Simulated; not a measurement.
# Run report: MoS2, single-point calculation (part 1 of 2)

- system: MoS2 (P6₃/mmc, 6 atoms in the cell)
- method: DFT, r2SCAN, plane waves, PAW, Ueff = 8 eV on Mo d, spin-polarised

The structure derives from an entry of the Crystallography Open Database. Figures and captions count atoms from 1; the log counts them from 0 in places.

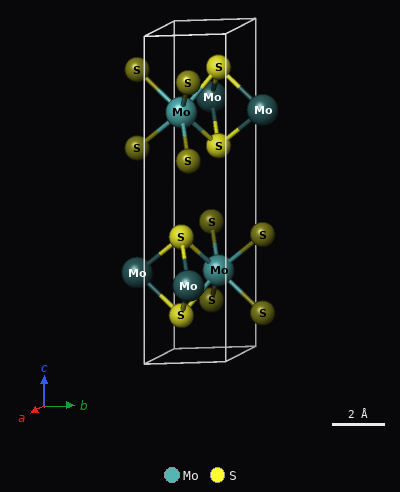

Figure 1. The structure (ball-and-stick view of the cell of the calculation, seen slightly off an axis; neighbours outside the cell are drawn fainter). An atom can appear more than once, as a periodic image. Near neighbours in the periodic cell (some may lie outside the picture): Mo has 6 S at 2.41 Å; S has 3 Mo at 2.41 Å.

The input:
```yaml
crystal:
  lattice:
    - [3.184592880486, -2.886757120616e-11, 0.0]
    - [-1.592296440218, 2.757938335226, 0.0]
    - [0.0, 0.0, 12.9639414742]
  atoms:
    - { symbol: Mo, position: [0.3333333333333, 0.6666666666667, 0.25], spin: 2.0 }
    - { symbol: Mo, position: [0.6666666666667, 0.3333333333333, 0.75], spin: 2.0 }
    - { symbol: S, position: [0.3333333333333, 0.6666666666667, 0.6302475851] }
    - { symbol: S, position: [0.6666666666667, 0.3333333333333, 0.1302475851] }
    - { symbol: S, position: [0.3333333333333, 0.6666666666667, 0.8697524149] }
    - { symbol: S, position: [0.6666666666667, 0.3333333333333, 0.3697524149] }
basis:
  ecutwfc: 500
  ecutrho_ratio: 4
kpoints:
  mp_grid: { grid: [8, 8, 2] }
hamiltonian:
  xc: r2scan
  hubbard: { sites: [{ species: Mo, l: d, u_eff: 8.0 }], double_counting: fll }
scf:
  occupations: { method: gaussian, width: 0.05 }
output:
  forces: true
  stress: true
  write_density: true
  write_potential: true
  elf: true
  volumetric_format: npy
magnetization:
  spin_polarized: true
```

Run on 4 threads of Arm Neoverse V1, 24 GiB of memory available, shared host.

Launched with:
```bash
dft run input.yaml --threads 4 --pin off --max-ram 7168MiB --backend cpu --events-out ev --progress --plain --runs-dir out
```

The program's output:
```
Mo: projections on atomic orbitals take those of the free atom [Ar 3d10] 4s2 4p6 4d5 5s1, of charge +0.00 (hamiltonian.pseudopotentials.projection_atoms); the dataset's partial waves leave at most 6.0e-6 of an orbital's norm unspanned inside its sphere
S: projections on atomic orbitals take those of the free atom [Ne] 3s2 3p4, of charge +0.00 (hamiltonian.pseudopotentials.projection_atoms); the dataset's partial waves leave at most 1.6e-7 of an orbital's norm unspanned inside its sphere
Engine: dft, aarch64-unknown-linux-gnu
Pseudopotentials: kind: paw
Pseudopotential: Mo, paw, valence charge 14, recommended cutoff 500 eV (meta_gga), Mo.paw
Pseudopotential: S, paw, valence charge 6, recommended cutoff 500 eV (meta_gga), S.paw
Functional definition: r2SCAN
  parameter k0 = 0.174
  parameter k1 = 0.065
  parameter a1 = 4.9479
  exchange = r2scan_x(k0 = k0, k1 = k1, a1 = a1)
  correlation = r2scan_c
Crystal: 6 atoms, lattice volume = 113.861 Å³
Basis set: ecut = 500 eV, 2885 PW (Γ), exchange–correlation on 96×96×384 points (64 copies of the dense FFT grid, shifted against one another)
Bands: 34, of which v1, the nominal top of the filled ones, is band 26 counted from 1 (25 counted from 0)
Symmetry: 24 space group operations
Space group: P63/mmc (ITA 194), of the structure as read, at distance tolerance 4.8e-5 Å
Magnetic group: BNS 194.263 (UNI 1493), of the structure as read, at distance tolerance 4.8e-5 Å
k-points: 20 of 128
Non-local potential: Mo, projectors of the file, l = 0: 3, l = 1: 2, l = 2: 2, l = 3: 1
Non-local potential: S, projectors of the file, l = 0: 2, l = 1: 2, l = 2: 2
PAW form: soft (Blöchl's): semilocal exchange-correlation on the pseudo side does not see the compensation charge
PAW frozen core: Mo, regenerated for the run's functional (the file was generated under x = pbe(κ = 0.804, μ = 0.2195149727645171), c = pbe(β = 0.06672455060314922))
PAW frozen core: S, regenerated for the run's functional (the file was generated under x = pbe(κ = 0.804, μ = 0.2195149727645171), c = pbe(β = 0.06672455060314922))
PAW one-centre angular grid: Mo, 590 points (default); XC on 160 Gauss nodes
PAW one-centre angular grid: S, 302 points (default); XC on 160 Gauss nodes
Initial density: superposition of atomic densities (chi_scale 0.1, normalization cell)
Starting moments: Σ|m| = 4 μB on 2 of 6 sites
Initial wavefunctions: pseudopotential atomic-orbital guess
Functional: x = r2scan, c = r2scan; τ floored in thin density (d = 2e-4 eV/Å³)
SCF iter   1: F=—  HF=-13545.169458 eV  |F-HF|=—  |Δ(HF+E_count)|=         —  Δρ=4.95e-2 (↑4.95e-2 ↓4.15e-2)  dr2=1.03e1  dr2_τ=1.68e-1  dr2_m=7.22e-1  M=3.060 μB ∫|m|=4.754 μB  β_m=0.30  ethr=3.10e-3  ⟨swp⟩=7.0  Hψ=6118  notcnv=0
preconditioner: auto → Kerker (q_TF=auto, 2.394 Å⁻¹)  [metal: Δε(μ)=0.041 eV  Ē_g=9.594 eV  σ=0.050 eV  W_gap=0.40  n_scr=26 (ndim 8)  ℏωp=20.9 eV  f_vac=0.017  D(μ)=5.91/eV (n_scr^D=66)]
spin=Collinear: Kerker preconditioning applied to the charge; magnetization (m = ρ↑ − ρ↓) channel mixes plain (no charge-response kernel on spin).
SCF iter   2: F=—  HF=-13544.502926 eV  |F-HF|=—  |Δ(HF+E_count)|=   6.67e-1  Δρ=3.16e-2 (↑2.71e-2 ↓3.16e-2)  dr2=3.40e0  dr2_τ=3.13e-2  dr2_m=3.50e-1  M=3.473 μB ∫|m|=5.294 μB  β_m=1.00  ethr=3.10e-3  ⟨swp⟩=2.8  Hψ=2714  notcnv=0  defer=68  κ⁻¹=1.0e0(r=1)
SCF iter   3: F=—  HF=-13545.176926 eV  |F-HF|=—  |Δ(HF+E_count)|=   6.74e-1  Δρ=1.47e-2 (↑1.47e-2 ↓1.29e-2)  dr2=3.16e-1  dr2_τ=5.57e-2  dr2_m=1.27e-1  M=4.000 μB ∫|m|=6.388 μB  β_m=1.00  ethr=3.10e-3  ⟨swp⟩=3.0  Hψ=2699  notcnv=0  defer=62  κ⁻¹=1.4e-3(r=2)
SCF iter   4: F=—  HF=-13545.792456 eV  |F-HF|=—  |Δ(HF+E_count)|=   6.16e-1  Δρ=8.68e-3 (↑8.44e-3 ↓8.68e-3)  dr2=5.19e-1  dr2_τ=9.78e-3  dr2_m=5.63e-3  M=4.000 μB ∫|m|=6.610 μB  β_m=1.00  ethr=6.08e-4  ⟨swp⟩=3.5  Hψ=3078  notcnv=0  defer=79  κ⁻¹=3.0e-4(r=3)
SCF iter   5: F=—  HF=-13545.940408 eV  |F-HF|=—  |Δ(HF+E_count)|=   1.48e-1  Δρ=3.97e-3 (↑2.19e-3 ↓3.97e-3)  dr2=2.22e-2  dr2_τ=2.80e-3  dr2_m=6.55e-3  M=4.000 μB ∫|m|=6.870 μB  β_m=1.00  ethr=6.08e-4  ⟨swp⟩=3.0  Hψ=2513  notcnv=0  defer=110  κ⁻¹=1.9e-4(r=4)
SCF iter   6: F=—  HF=-13546.094140 eV  |F-HF|=—  |Δ(HF+E_count)|=   1.54e-1  Δρ=3.99e-3 (↑3.99e-3 ↓9.40e-4)  dr2=4.56e-2  dr2_τ=1.45e-3  dr2_m=3.51e-3  M=4.000 μB ∫|m|=7.057 μB  β_m=1.00  ethr=4.27e-5  ⟨swp⟩=2.1  Hψ=2648  notcnv=0  defer=117  κ⁻¹=5.3e-5(r=5)
SCF iter   7: F=—  HF=-13546.174226 eV  |F-HF|=—  |Δ(HF+E_count)|=   8.01e-2  Δρ=7.69e-4 (↑7.69e-4 ↓5.86e-4)  dr2=7.17e-4  dr2_τ=2.75e-4  dr2_m=3.52e-4  M=4.000 μB ∫|m|=7.112 μB  β_m=1.20  ethr=4.27e-5  ⟨swp⟩=3.0  Hψ=2433  notcnv=0  defer=121
Mixer restart at iter 7: flushing history
spin-set hold released at iteration 7 (site moments contracting): the magnetisation degrees of freedom join the quasi-Newton model from the next iteration; the mixer history was flushed
SCF iter   8: F=—  HF=-13546.227319 eV  |F-HF|=—  |Δ(HF+E_count)|=   5.31e-2  Δρ=7.42e-4 (↑7.42e-4 ↓4.07e-4)  dr2=8.33e-4  dr2_τ=3.49e-5  dr2_m=1.97e-4  M=4.000 μB ∫|m|=7.180 μB  β_m=1.20  ethr=1.38e-6  ⟨swp⟩=2.6  Hψ=2387  notcnv=0  defer=121  κ⁻¹=1.0e0(r=1)
SCF iter   9: F=—  HF=-13546.299880 eV  |F-HF|=—  |Δ(HF+E_count)|=   7.26e-2  Δρ=6.10e-4 (↑4.83e-4 ↓6.10e-4)  dr2=1.13e-3  dr2_τ=9.49e-6  dr2_m=3.51e-5  M=4.000 μB ∫|m|=7.349 μB  β_m=1.20  ethr=1.38e-6  ⟨swp⟩=3.4  Hψ=3072  notcnv=0  defer=119  κ⁻¹=8.3e-3(r=2)
SCF iter  10: F=—  HF=-13546.300334 eV  |F-HF|=—  |Δ(HF+E_count)|=   4.54e-4  Δρ=3.53e-4 (↑3.27e-4 ↓3.53e-4)  dr2=3.88e-4  dr2_τ=6.45e-6  dr2_m=3.82e-6  M=4.000 μB ∫|m|=7.344 μB  β_m=1.20  ethr=1.38e-6  ⟨swp⟩=2.4  Hψ=2082  notcnv=0  defer=116  κ⁻¹=6.3e-3(r=3)
SCF iter  11: F=—  HF=-13546.300515 eV  |F-HF|=—  |Δ(HF+E_count)|=   1.82e-4  Δρ=2.14e-4 (↑2.14e-4 ↓2.12e-4)  dr2=2.23e-4  dr2_τ=1.28e-6  dr2_m=6.00e-7  M=4.000 μB ∫|m|=7.341 μB  β_m=1.20  ethr=7.46e-7  ⟨swp⟩=2.4  Hψ=2024  notcnv=0  defer=116  κ⁻¹=6.5e-4(r=4)
SCF iter  12: F=—  HF=-13546.300640 eV  |F-HF|=—  |Δ(HF+E_count)|=   1.24e-4  Δρ=1.32e-4 (↑1.32e-4 ↓1.10e-4)  dr2=1.19e-4  dr2_τ=3.83e-7  dr2_m=2.64e-6  M=4.000 μB ∫|m|=7.342 μB  β_m=1.20  ethr=4.30e-7  ⟨swp⟩=2.2  Hψ=1735  notcnv=0  defer=116  κ⁻¹=4.1e-4(r=5)
SCF iter  13: F=—  HF=-13546.300653 eV  |F-HF|=—  |Δ(HF+E_count)|=   1.36e-5  Δρ=4.52e-5 (↑4.52e-5 ↓3.91e-5)  dr2=2.26e-5  dr2_τ=1.84e-7  dr2_m=3.62e-7  M=4.000 μB ∫|m|=7.343 μB  β_m=1.20  ethr=2.29e-7  ⟨swp⟩=2.3  Hψ=1862  notcnv=0  defer=116  κ⁻¹=1.5e-4(r=6)
SCF iter  14: F=—  HF=-13546.300655 eV  |F-HF|=—  |Δ(HF+E_count)|=   1.23e-6  Δρ=3.28e-5 (↑2.87e-5 ↓3.28e-5)  dr2=1.12e-5  dr2_τ=4.69e-8  dr2_m=1.71e-8  M=4.000 μB ∫|m|=7.341 μB  β_m=1.20  ethr=4.34e-8  ⟨swp⟩=1.6  Hψ=1555  notcnv=0  defer=113  κ⁻¹=2.6e-5(r=7)
SCF iter  15: F=—  HF=-13546.300654 eV  |F-HF|=—  |Δ(HF+E_count)|=   1.34e-7  Δρ=1.73e-5 (↑1.73e-5 ↓1.18e-5)  dr2=2.46e-6  dr2_τ=2.05e-8  dr2_m=6.94e-8  M=4.000 μB ∫|m|=7.340 μB  β_m=1.20  ethr=2.16e-8  ⟨swp⟩=2.8  Hψ=2208  notcnv=0  defer=113  κ⁻¹=7.2e-6(r=8)
SCF iter  16: F=—  HF=-13546.300654 eV  |F-HF|=—  |Δ(HF+E_count)|=   2.10e-7  Δρ=1.25e-5 (↑1.15e-5 ↓1.25e-5)  dr2=7.87e-7  dr2_τ=1.02e-8  dr2_m=1.79e-9  M=4.000 μB ∫|m|=7.340 μB  β_m=1.20  ethr=4.73e-9  ⟨swp⟩=2.6  Hψ=1912  notcnv=0  defer=113  κ⁻¹=1.9e-6(r=8)
SCF iter  17: F=—  HF=-13546.300654 eV  |F-HF|=—  |Δ(HF+E_count)|=   2.01e-7  Δρ=7.17e-6 (↑7.17e-6 ↓6.09e-6)  dr2=2.41e-7  dr2_τ=3.40e-9  dr2_m=3.02e-9  M=4.000 μB ∫|m|=7.340 μB  β_m=1.20  ethr=1.51e-9  ⟨swp⟩=2.1  Hψ=1628  notcnv=0  defer=113  κ⁻¹=1.0e-4(r=8)
SCF iter  18: F=-13546.300655 eV  HF=-13546.300655 eV  |F-HF|=3.99e-9  |Δ(HF+E_count)|=   7.94e-8  Δρ=3.31e-6 (↑2.93e-6 ↓3.31e-6)  dr2=2.52e-8  dr2_τ=7.71e-10  dr2_m=6.96e-10  M=4.000 μB ∫|m|=7.340 μB  ethr=1.92e-10  ⟨swp⟩=14.7  Hψ=9891  notcnv=0
SCF 1 converged in 18 iterations: F = -13546.300655 eV  dr2 = 2.52e-8
  greatest PAW one-centre occupation: 0.999 electrons in one spin orbital (limit 2), on the Mo atom at site 1 (counted from 0), in its partial waves of l = 1
```

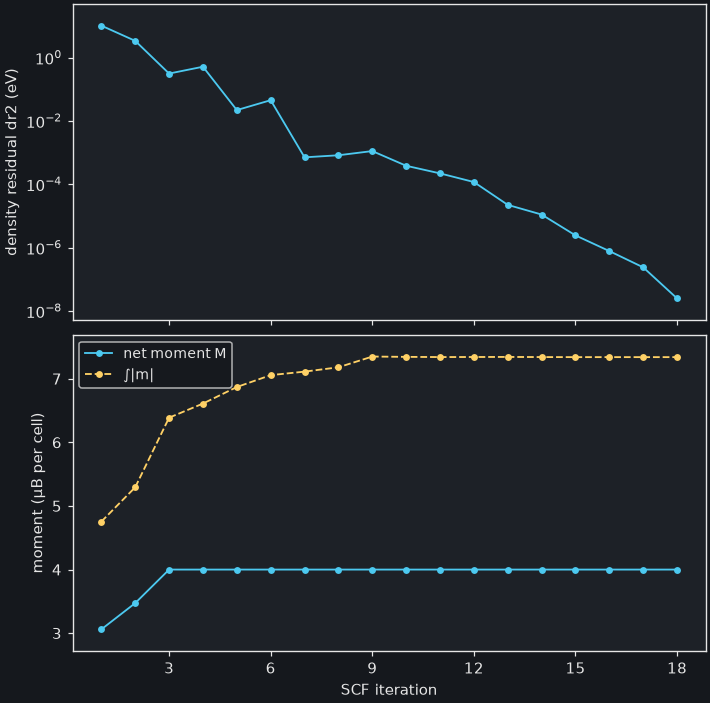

Figure 2. Convergence of the self-consistent field: density residual dr2 and magnetic moment against the SCF iteration. The residual comes down, with one marked jump up, by a factor of about 2, at step 6. The net moment goes from 3.1 to 4.0 μB per cell.

```
this state was not tested for a lower state beside it, because the mixer in use, unlike msr1, does not test its closes by its own steps (another_mixer; see scf.mixing.algorithm and scf.lower_state_search)
SCF converged after 18 iterations
Magnetization: 4.0000 μB (28.0000 up, 24.0000 down)
Absolute magnetization: 7.3383 μB (∫|ρ↑−ρ↓|, with the PAW one-centre terms)
Spin contamination: 1.0472 ħ² per cell (⟨S²⟩ above its minimum at these occupations)
Per-site moments (μB) at R_I (Å): [(2.0712236044093517, 0.9926335949734932), (2.071223604409351, 0.9926335949734929), (-0.34186933373719397, 0.9926335949734932), (-0.34186933373719436, 0.9926335949734932), (-0.3418693337371944, 0.9926335949734929), (-0.34186933373719447, 0.9926335949734932)]
Free energy (F): -13546.300655 eV
Harris-Foulkes:  -13546.300655 eV  (|F-HF|=3.99e-9)
Internal energy: -13546.296645 eV  (E = F + TS)
E sigma→0 (E₀):  -13546.298650 eV
Entropy (-TS):   -0.004009 eV (-0.668 meV/atom)
Fermi energy:    9.606013 eV
--- Per-component energies (eV) ---
  E_band       = -402.717727
  E_kinetic    = 1328.080892
  E_local      = -4428.386996  (includes V_loc(G=0)·N_el)
  E_nonlocal   = 406.865434
  E_hartree    = 1733.562792
  E_xc         = -729.785760
  E_vxc        = -898.334478  (∫ρ·V_xc dr)
  E_hubbard    = 11.723109  (on-site DFT+U / exact-exchange correction)
  E_vhub       = -15.541766  (the Hubbard potential's part of the band-sum identity)
  E_paw        = -8876.459892  (= ΣΔE_a)
  E_vpaw       = -314.553197  (= ΣTr[D̂ρ^β])
  E_aug_tail   = 0.000022  (compensation charges beyond the density's cutoff)
  E_vtau       = 52.026181  (kinetic-family band-sum trace: ∫τ·v_τ [+ j·A + Jᵃ·Aᵃ] dr)
  E_ewald      = -2991.014771
  E_core_change = -0.881474  (= ΣΔE_core)
  E_smearing   = -0.004009  (= −TS)
  E_closure    = 0.000000  (closes the sum)
  Σ components = -13546.300655   (vs F -13546.300655, Δ=0.00e0)
--- Forces (eV/Å), atoms counted from 1 ---
  atom   1  Mo     0.00000000    -0.00000000     0.00000000
  atom   2  Mo    -0.00000000     0.00000000     0.00000000
  atom   3  S     -0.00000000     0.00000000    -1.87921741
  atom   4  S      0.00000000    -0.00000000    -1.87921741
  atom   5  S     -0.00000000     0.00000000     1.87921741
  atom   6  S      0.00000000    -0.00000000     1.87921741
  max |Σ_I F_I| component: 4.44e-16 eV/Å
--- Stress (GPa, compression-positive) ---
       28.356013      -0.000000       0.000000
       -0.000000      28.356013       0.000000
        0.000000       0.000000      15.640754
  P = ⅓ Tr σ = 24.1176 GPa (241.176 kbar)
```

The run behind this (6 atoms in its input) took 14 s of wall time on 4 threads of Arm Neoverse V1. The machine was shared, so the time is rough. The program was a development build.
